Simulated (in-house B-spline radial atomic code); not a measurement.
System: Lu⁹⁺ (Z = 71, 62 electrons), configuration [Kr] 4d10 4f12 5s2 5p2 (open shells shared over both j by 2j + 1). The calculation used an in-house B-spline radial code at this level: Dirac-Coulomb exchange-only LDA (Slater), spherical fractional occupations, Fermi nucleus, basis-set limit.

```
Z = 71
electrons = 62.0
configuration = [Kr] 4d10 4f12 5s2 5p2
hamiltonian = dirac
method = lda,
spin_polarised = False
nucleus = fermi
rms_radius = 5.37
mass_number = 175
atomic_mass = 174.940777211
speed_of_light = 137.035999084
```

Wanted: the large and small radial components of the 5p1/2 spinor.

The spinor has κ = 1: the large component has l = 1 and 3 radial nodes (r = 0.0780, 0.231 and 0.575 bohr), the small one has l = 0. The small component carries 0.039 % of the norm; ⟨r⟩ = 1.14 bohr and the eigenvalue is −169.0 eV.

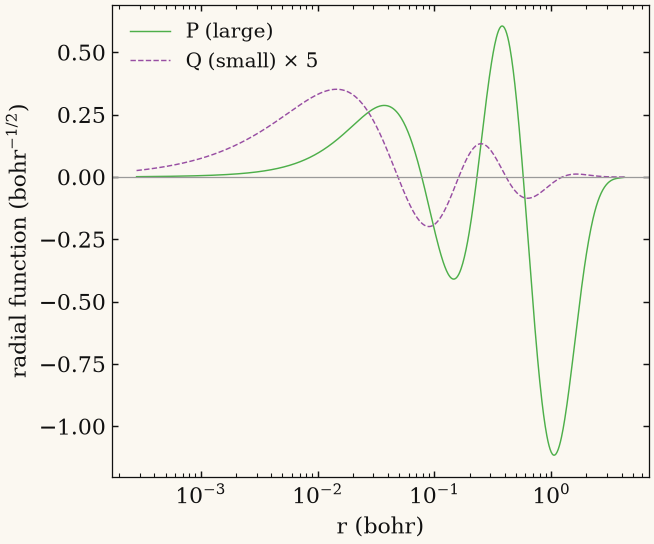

Cost: the calculation behind this took 2 s on one thread (processor not recorded).
